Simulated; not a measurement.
**Bands by layer and vacuum level of the (110) face of In (6-atom slab)**

How far below the vacuum do the levels of the (110) face of In (6-atom slab) lie, and where along the normal do they sit?

Method: DFT, PBE, plane-wave PAW, default files, scalar-relativistic, in the first sound run; inputs show where later runs differ.

### Step 1. Set-up

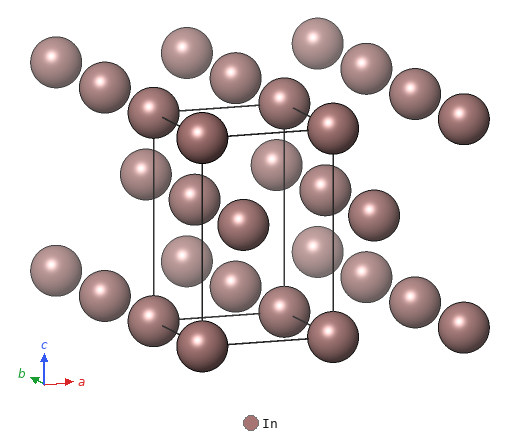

The starting structure, seen slightly off an axis (indium brown). 2×3×1 cells are drawn. This picture shows the conventional cell, with its axes. Some periodic images of atoms are drawn too.

### Step 2. The crystal that the slab is cut from

The crystal itself, as given and without relaxation, is the reference for what the surface changes.

Input file input.yaml:

```yaml
crystal:
  lattice:
    - [-1.62547, 1.62547, 2.4737]
    - [1.62547, -1.62547, 2.4737]
    - [1.62547, 1.62547, -2.4737]
  atoms:
    - { symbol: In, position: [0.0, 0.0, 0.0] }
kpoints:
  mp_grid: { grid: [18, 18, 18] }
scf:
  occupations: { method: fermi_dirac, width: 0.05 }
  n_extra_bands: 12
hamiltonian:
  xc: pbe
  pseudopotentials: { kind: paw }
output:
  forces: true
  stress: true
  efg: { contact_densities: true }
  dos:
    projected: true
    de: 0.05
    e_range: [-30, 12]
    nscf_kmesh: { grid: [24, 24, 24] }
```

Launch:

```sh
> dft run input.yaml --threads 2 --pin off --max-ram 6144MiB --backend cpu --events-out ev --progress --plain --runs-dir out
```

Numbers of over 12 decimals in the logs are rounded to 6 here.

Output:

```text
scf.n_extra_bands = 12 over 7 filled bands (N_el = 13.0): the run solves 19 bands
In: output.efg is read without spin–orbit coupling, which moves field gradients at and beside such atoms by some per cent and up to a factor of two; PAW files take it under magnetization.noncollinear and magnetization.spin_orbit
Engine: dft, aarch64-unknown-linux-gnu
Pseudopotentials: kind: paw
Pseudopotential: In, paw, valence charge 13, recommended cutoff 420 eV (normal), In.paw
Functional definition: PBE
  parameter kappa = 0.804
  parameter beta = 0.066725
  exchange = pbe_x(kappa = kappa, mu = beta*pi^2/3)
  correlation = pbe_c(beta = beta)
Crystal: 1 atoms, lattice volume = 26.144 Å³
Basis set: ecut = 420 eV, 533 PW (Γ), exchange–correlation on 48×48×48 points (8 copies of the dense FFT grid, shifted against one another)
Bands: 19, of which v1, the nominal top of the filled ones, is band 7 counted from 1 (6 counted from 0)
Symmetry: 16 space group operations
Space group: I4/mmm (ITA 139), of the structure as read, at distance tolerance 3.0e-5 Å
k-points: 480 of 5832
Non-local potential: In, projectors of the file, l = 0: 2, l = 1: 2, l = 2: 2, l = 3: 2
PAW form: soft (Blöchl's): semilocal exchange-correlation on the pseudo side does not see the compensation charge
PAW one-centre angular grid: In, 590 points (default); XC on 64 Gauss nodes
Initial density: superposition of atomic densities (neutral atoms: chi_scale 0, normalization atom), corrected by the library's trained network
Initial wavefunctions: pseudopotential atomic-orbital guess
Functional: x = pbe(κ = 0.804, μ = 0.219515), c = pbe(β = 0.066725)
SCF iter   1: F=—  HF=-5597.838641 eV  |F-HF|=—  |Δ(HF+E_count)|=         —  Δρ=9.23e-4  dr2=1.86e-4  ethr=1.77e-3  ⟨swp⟩=5.2  Hψ=46198  notcnv=0  defer=1073
preconditioner: auto → none  [metal: Δε(μ)=0.010 eV  Ē_g=28.910 eV  σ=0.050 eV  W_gap=0.05  n_scr=8 (ndim 8)  ℏωp=26.2 eV  f_vac=0.000  D(μ)=0.52/eV (n_scr^D=0)  sad-step TF]
SCF iter   2: F=—  HF=-5597.838361 eV  |F-HF|=—  |Δ(HF+E_count)|=   2.81e-4  Δρ=6.12e-4  dr2=9.14e-5  ethr=1.43e-6  ⟨swp⟩=2.3  Hψ=15593  notcnv=0  defer=1890
SCF iter   3: F=—  HF=-5597.838380 eV  |F-HF|=—  |Δ(HF+E_count)|=   1.89e-5  Δρ=1.79e-4  dr2=5.88e-6  ethr=7.03e-7  ⟨swp⟩=2.5  Hψ=9504  notcnv=0  defer=1890
SCF iter   4: F=—  HF=-5597.838374 eV  |F-HF|=—  |Δ(HF+E_count)|=   5.30e-6  Δρ=4.80e-5  dr2=5.49e-7  ethr=4.52e-8  ⟨swp⟩=2.0  Hψ=8611  notcnv=0  defer=1890
SCF iter   5: F=—  HF=-5597.838374 eV  |F-HF|=—  |Δ(HF+E_count)|=   4.18e-7  Δρ=2.82e-5  dr2=9.79e-8  ethr=4.22e-9  ⟨swp⟩=2.0  Hψ=9304  notcnv=0  defer=1890
SCF iter   6: F=-5597.838374 eV  HF=-5597.838374 eV  |F-HF|=5.48e-8  |Δ(HF+E_count)|=   1.55e-7  Δρ=1.20e-5  dr2=2.00e-8  ethr=7.53e-10  ⟨swp⟩=8.9  Hψ=39185  notcnv=0
SCF 1 converged in 6 iterations: F = -5597.838374 eV  dr2 = 2.00e-8
  greatest PAW one-centre occupation: 0.981 electrons in one spin orbital (limit 2), on the In atom at site 0 (counted from 0), in its partial waves of l = 2
NSCF: frozen V_eff on 1063 k-points
SCF converged after 6 iterations
Free energy (F): -5597.838374 eV
Harris-Foulkes:  -5597.838374 eV  (|F-HF|=5.48e-8)
Internal energy: -5597.834187 eV  (E = F + TS)
E sigma→0 (E₀):  -5597.836280 eV
Entropy (-TS):   -0.004187 eV (-4.187 meV/atom)
Fermi energy:    10.269077 eV
--- Per-component energies (eV) ---
  E_band       = -23.282059
  E_kinetic    = 241.438657
  E_local      = -1074.576632  (includes V_loc(G=0)·N_el)
  E_nonlocal   = 366.071956
  E_hartree    = 421.397284
  E_xc         = -216.066506
  E_vxc        = -100.073434  (∫ρ·V_xc dr)
  E_paw        = -4152.131825  (= ΣΔE_a)
  E_vpaw       = -298.942005  (= ΣTr[D̂ρ^β])
  E_aug_tail   = 0.000025  (compensation charges beyond the density's cutoff)
  E_ewald      = -1183.967147
  E_smearing   = -0.004187  (= −TS)
  E_closure    = -0.000000  (closes the sum)
  Σ components = -5597.838374   (vs F -5597.838374, Δ=0.00e0)
--- Forces (eV/Å), atoms counted from 1 ---
  atom   1  In    -0.00000000    -0.00000000     0.00000000
  max |Σ_I F_I| component: 3.70e-32 eV/Å
--- Stress (GPa, compression-positive) ---
        1.980664      -0.000000      -0.000000
       -0.000000       1.980664       0.000000
       -0.000000       0.000000       2.068599
  P = ⅓ Tr σ = 2.0100 GPa (20.100 kbar)
--- PAW observables at the nuclei: V_zz in 10²¹ V/m², potentials from the cell's mean, atoms counted from 1 ---
  atom   1  In V_zz =    +2.126731   η = 0.0000   by run symmetry: allowed
            electrostatic potential = -7940.394883 V   contact ρ = 1133079.225188 e/Å³
--- Band table (eV; the first three rows and the last of 480) ---
  k-point 0: bands = [... 3 lower, -4.2541, -4.1494, 0.7193, 20.8165, 20.8165, 20.9895, 21.8366, 24.2129, ... 8 higher]
  k-point 1: bands = [... 3 lower, -4.2505, -4.1551, 0.8137, 20.1864, 20.3659, 20.4564, 21.3838, 24.9373, ... 8 higher]
  k-point 2: bands = [... 3 lower, -4.2437, -4.1691, 1.0984, 18.9932, 19.1968, 19.6383, 20.5743, 24.7420, ... 8 higher]
  k-point 479: bands = [... 3 lower, -4.0155, -4.0155, 7.3436, 7.5945, 15.0033, 15.0033, 18.4535, 18.4667, ... 8 higher]
```

It took 16 s on 2 threads of Arm Neoverse V1, shared host; peak memory 0.5 GiB; 30 s of CPU time.

This step gave:

| Item | Value |
| --- | --- |
| free energy | -5597.8384 eV |
| energy at zero smearing | -5597.8363 eV |
| smearing term TS | 0.004187 eV |
| Fermi energy | 10.27 eV |
| symmetry operations | 16 |
| pressure | 2.010 GPa |
| zero of energy | Fermi level |
| share of occupied states in no projected shell | 0.0014 of the occupied states in the window |
| DOS at the Fermi level | 0.4098 states/eV/cell |

Simulated valence spectra by photon energy, shown to 13 eV, since a deeper line would dwarf them at some energies; the 100 % can be that line's tail at the edge; this run's widths, added to any smearing of the DOS itself: Gaussian 0.35 eV, Lorentzian 0.05 eV. Intensity against binding energy, zero at the Fermi level; values in % of the maximum within 13 eV:

```csv
binding energy (eV),21.2 eV,60 eV,1486.7 eV,5950 eV
-1,0.548,1.14,1.08,0.638
0,37.9,11.3,41.1,37.2
1,97.0,24.4,88.4,75.6
2,60.7,20.7,74.0,69.0
3,45.2,25.6,85.6,85.8
4,42.6,32.7,96.2,96.6
5,45.3,27.2,78.7,75.9
6,42.1,22.4,65.1,61.5
7,35.7,18.5,54.5,51.4
8,25.9,15.4,44.2,42.3
9,10.8,13.7,31.1,30.4
10,0.245,11.7,6.17,1.58
11,0.113,19.2,9.49,1.84
12,-,37.8,18.4,3.35
```

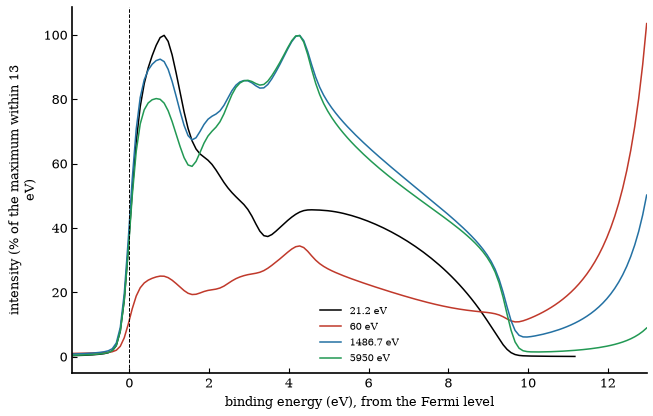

Intensity against binding energy.

Recipe: projected DOS times atomic cross section and asymmetry factor (linear light, 0° from the polarisation), occupied states only, Fermi edge at 20 K, a Lorentzian width of 0.05 eV growing by 0 eV per eV of binding energy, and a resolution of 0.35 eV. Curves are cut 10 eV under the photon energy, above any shell that the free atom's threshold puts out of reach, or at the lower edge of the window: 11.2 eV at 21.2 eV, 16.4 eV at 60 eV, 16.4 eV at 1486.7 eV and 16.4 eV at 5950 eV. Matrix elements of the solid and inelastic losses aren't modelled, nor non-dipole terms, which matter above 3 keV.

How the area divides among the shells (%):

```csv
shell,21.2 eV,60 eV,1486.7 eV,5950 eV
In 5s,0.4,0.3,2.6,14.9
In 5p,99.6,0.1,1.5,4.8
In 4d,0.0,99.6,95.9,80.3
```

At the Fermi level the DOS is 0.41 states/eV a cell, and on the broadened curves In 5p holds 65 % of the total there.

### Step 3. Relaxing the atoms

System of this step: In. The cell holds 6 atoms: 6 In. Cell: a = 3.377 Å, b = 4.598 Å, c = 25.494 Å, α = 90.0°, β = 90.0°, γ = 132.9°. It derives from In. How the cell was made: stoichiometric; both faces alike. Regions: L1, 1 atom (1 In); L2, 1 atom (1 In); L3, 1 atom (1 In); mid, 1 atom (1 In); rest, 2 atoms (2 In). Vacuum lies along c.

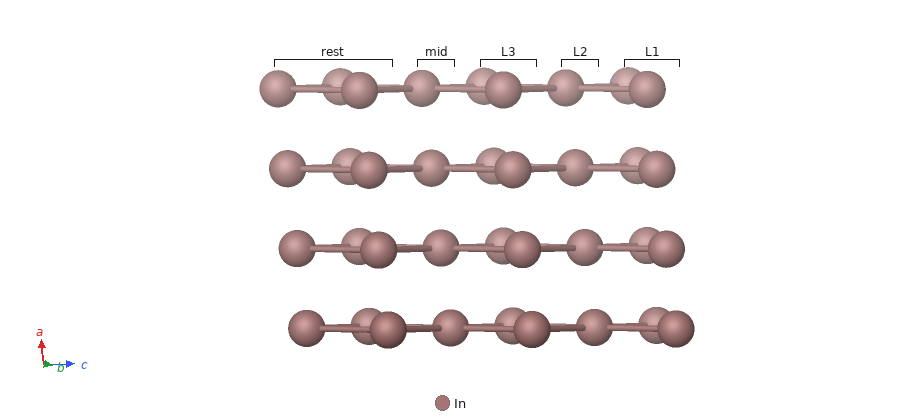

The cell of this step (indium brown). 3×1×1 cells are drawn. Some periodic images of atoms are drawn too.

Levels and vacuum steps follow bond lengths, so the atoms are relaxed first. 2 atoms are held to stand for the bulk.

Input file input.yaml:

```yaml
crystal:
  lattice:
    - [3.376906444, 0.0, 0.0]
    - [-3.1296723965, 3.3678438885, 0.0]
    - [0.0, 0.0, 25.4938085962]
  atoms:
    - { symbol: In, position: [1.0, 1.0, 0.725423529] }
    - { symbol: In, position: [1.0, 0.5, 0.635254117] }
    - { symbol: In, position: [1.0, 1.0, 0.545084706] }
    - { symbol: In, position: [1.0, 0.5, 0.454915294] }
    - { symbol: In, position: [1.0, 1.0, 0.364745883] }
    - { symbol: In, position: [1.0, 0.5, 0.274576471] }
kpoints:
  mp_grid: { grid: [12, 12, 1] }
scf:
  occupations: { method: fermi_dirac, width: 0.05 }
  n_extra_bands: 8
hamiltonian:
  xc: pbe
  pseudopotentials: { kind: paw }
output:
  forces: true
  write_potential: true
  volumetric_format: []
relax:
  f_tol: 0.03
  max_steps: 45
  constraints: [{ sites: [2, 3] }]
```

Output:

```text
[...]
Crystal: 6 atoms, lattice volume = 289.938 Å³
Basis set: ecut = 420 eV, 5679 PW (Γ), exchange–correlation on 48×64×360 points (8 copies of the dense FFT grid, shifted against one another)
Bands: 47, of which v1, the nominal top of the filled ones, is band 39 counted from 1 (38 counted from 0)
Symmetry: 8 space group operations
[...]
k-points: 43 of 144
[...]
SCF iter   1: F=—  HF=-33586.598252 eV  |F-HF|=—  |Δ(HF+E_count)|=         —  Δρ=1.53e-3  dr2=1.59e-1  ethr=1.77e-3  ⟨swp⟩=7.0  Hψ=7798  notcnv=0  defer=3
[...]
SCF iter   6: F=-33586.583087 eV  HF=-33586.583087 eV  |F-HF|=1.00e-7  |Δ(HF+E_count)|=   4.33e-7  Δρ=8.46e-6  dr2=2.84e-7  ethr=4.92e-9  ⟨swp⟩=8.9  Hψ=16582  notcnv=0
SCF 1 converged in 6 iterations: F = -33586.583087 eV  dr2 = 2.84e-7
[...]
relax step   1: F+E_penalty+E_count = -33586.58308739 eV  Δ(F+E_penalty+E_count) = +0.000e0 eV  max|allowed force component| = 1.347e-1 eV/Å  Δτ_max = 0.0000 Å  (6 SCF iters, dr2 threshold 2.25e-5 eV, accepted)
[...]
iter 1 solved again at ethr=4.84e-6 eV; its pass at ethr=3.10e-3 eV (dr2=3.78e-3 eV) is discarded
[...]
SCF iter   5: F=-33586.594635 eV  HF=-33586.594636 eV  |F-HF|=7.45e-7  |Δ(HF+E_count)|=   6.60e-7  Δρ=1.32e-5  dr2=9.75e-7  ethr=1.45e-9  ⟨swp⟩=9.0  Hψ=16585  notcnv=0
SCF 2 converged in 5 iterations: F = -33586.594635 eV  dr2 = 9.75e-7
relax step   2: F+E_penalty+E_count = -33586.59463521 eV  Δ(F+E_penalty+E_count) = -1.155e-2 eV  max|allowed force component| = 3.354e-2 eV/Å  Δτ_max = 0.0986 Å  (5 SCF iters, dr2 threshold 1.13e-6 eV, accepted)
SCF iter   1: F=—  HF=-33586.595097 eV  |F-HF|=—  |Δ(HF+E_count)|=         —  Δρ=1.74e-4  dr2=4.83e-4  ethr=4.18e-7  ⟨swp⟩=3.5  Hψ=5286  notcnv=0  defer=62
[...]
SCF iter   5: F=-33586.595082 eV  HF=-33586.595082 eV  |F-HF|=2.69e-8  |Δ(HF+E_count)|=   5.98e-8  Δρ=2.66e-6  dr2=3.39e-8  ethr=1.28e-10  ⟨swp⟩=9.8  Hψ=14390  notcnv=0
SCF 3 converged in 5 iterations: F = -33586.595082 eV  dr2 = 3.39e-8
relax step   3: F+E_penalty+E_count = -33586.59508162 eV  Δ(F+E_penalty+E_count) = -4.464e-4 eV  max|allowed force component| = 1.263e-3 eV/Å  Δτ_max = 0.0077 Å  (5 SCF iters, accepted)
NSCF: frozen V_eff on 43 k-points
the band table was solved once a step of the walk had ended and its energy, with any forces and stress, was formed, with the checks that follow a solve (9837 applications of the Hamiltonian). They found nothing against the state; the energy, forces and stress were not computed again (output.eigenvalues in the input reference)
WARN: The output density's exchange-correlation potential varies sharply where the density is thin. Do not read a vacuum level from v_tot or v_xc, or from such a field of the output density. On a cell that repeats whose density bears no net charge and no dipole along the vacuum's axis use v_es (v_loc + v_h of the components); under efield.dipole_correction with no amplitude use v_es + v_field, which holds any externa [...]
SCF converged after 5 iterations
Free energy (F): -33586.595082 eV
[...]
Internal energy: -33586.572731 eV  (E = F + TS)
E sigma→0 (E₀):  -33586.583906 eV
Entropy (-TS):   -0.022351 eV (-3.725 meV/atom)
Fermi energy:    3.770480 eV
[...]
--- Forces (eV/Å), atoms counted from 1 ---
  atom   1  In    -0.00000000     0.00000000     0.00126251
  atom   2  In     0.00000000     0.00000000    -0.00061613
  atom   3  In     0.00000000     0.00000000     0.15879963
  atom   4  In     0.00000000     0.00000000    -0.15879963
  atom   5  In     0.00000000     0.00000000     0.00061613
  atom   6  In    -0.00000000     0.00000000    -0.00126251
  max |Σ_I F_I| component: 9.76e-18 eV/Å
--- Band table (eV; the first three rows and the last of 43) ---
  k-point 0: bands = [... 35 lower, 0.4578, 2.3300, 4.4697, 6.2811, 7.4523, 7.6349, 7.6575, 8.0705, ... 4 higher]
  k-point 1: bands = [... 35 lower, 0.5389, 2.4394, 4.5025, 6.2471, 6.7904, 7.3335, 7.4910, 7.8748, ... 4 higher]
  k-point 2: bands = [... 35 lower, 0.7686, 2.7589, 4.2767, 5.2233, 5.5341, 6.1603, 6.8942, 7.3470, ... 4 higher]
  k-point 42: bands = [... 35 lower, 2.1609, 2.2451, 2.3257, 2.4002, 2.8213, 2.9779, 3.7318, 4.1679, ... 4 higher]
--- Relaxed structure (3 steps of the walk, 3 accepted, 0 SCFs on fresh bases) ---
  F+E_penalty+E_count = -33586.59508162 eV   max|allowed force component| = 1.263e-3 eV/Å
  atoms:
    - { symbol: In, position: [1.0, 1.0, 0.729591] }
    - { symbol: In, position: [1.0, 0.500000, 0.636469] }
    - { symbol: In, position: [1.0, 1.0, 0.545085] }
    - { symbol: In, position: [1.0, 0.500000, 0.454915] }
    - { symbol: In, position: [1.0, 1.0, 0.363531] }
    - { symbol: In, position: [1.0, 0.500000, 0.270409] }
```

Elapsed: 44 s, on 2 threads; peak memory 0.8 GiB.

Step by step:

```csv
step,energy less that of the first step (eV),largest force component (eV/Å)
1,0.0000,0.1347
2,-0.0115,0.0335
3,-0.0120,0.0013
```

The run keeps the 8 symmetry operations that it works with, so distortions that break them were not tested.

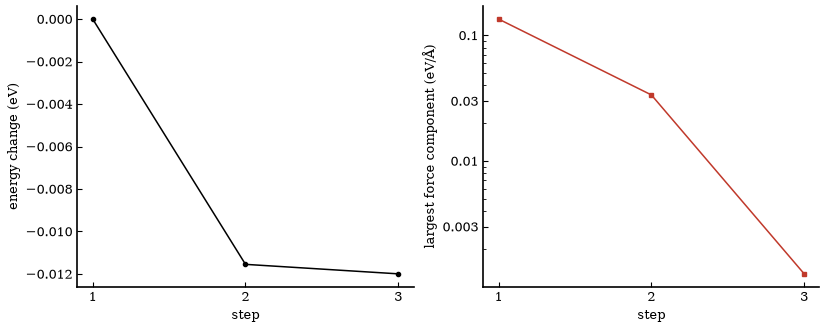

Energy and largest force along the relaxation.

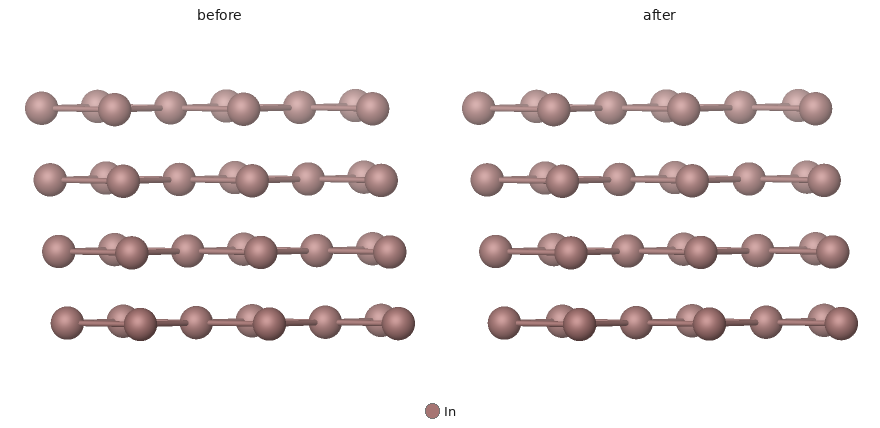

Before and after, at one scale.

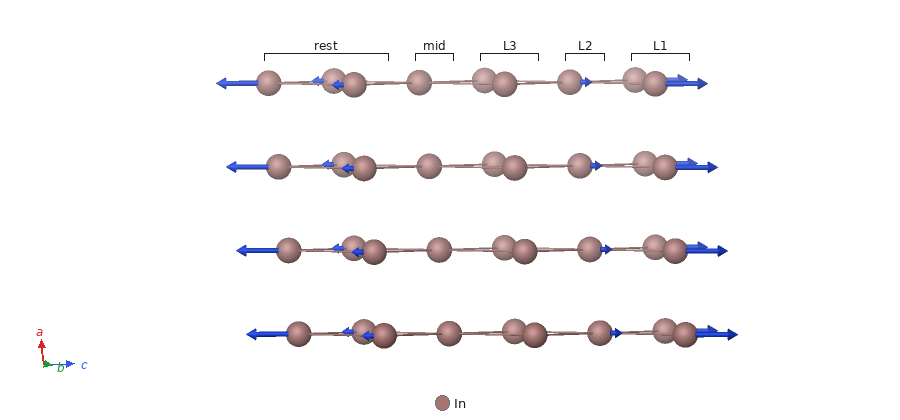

Displacements in the relaxation, exaggerated; the longest in the cell stands for 0.11 Å. 3×1×1 cells are drawn. Some periodic images of atoms are drawn too.

The atoms that moved most (Å):

```csv
atom,dx,dy,dz,length
In6,0.000,0.000,-0.106,0.106
In1,0.000,0.000,0.106,0.106
In5,0.000,0.000,-0.031,0.031
In2,0.000,0.000,0.031,0.031
```

The relaxed structure:

```xyz
6
Lattice="3.3769 0.0000 0.0000 -3.1297 3.3678 0.0000 0.0000 0.0000 25.4938" Properties=species:S:1:pos:R:3
In    0.2472    3.3678   18.6001
In    1.8121    1.6839   16.2260
In    0.2472    3.3678   13.8963
In    1.8121    1.6839   11.5975
In    0.2472    3.3678    9.2678
In    1.8121    1.6839    6.8938
```

This step gave:

```
free energy               : -33586.5951 eV
energy at zero smearing   : -33586.5839 eV
smearing term TS          : 0.02235 eV
Fermi energy              : 3.770 eV
symmetry operations       : 8
work function, upper face : 3.892 eV
work function, lower face : 3.892 eV
```

The relaxation ends 2.0 meV an atom lower, with a largest force component of 0.0013 eV/Å on the free atoms.

(Part 1 of 4 ends here.)

[Logs are printed without paths, hosts, clocks, repeated set-up lines and the standing remarks that a program may print on its own settings, such as how far it seeks lower states.]

[Hosts, paths, dates, database ids (printed as entryN), source tags and the programs' standing remarks are cut or masked in the printed files.]

[Maps of the electrostatic potential energy from the program leave out the sawtooth potential of an applied field or a dipole correction, so their vacuum need not be flat; work functions include it.]
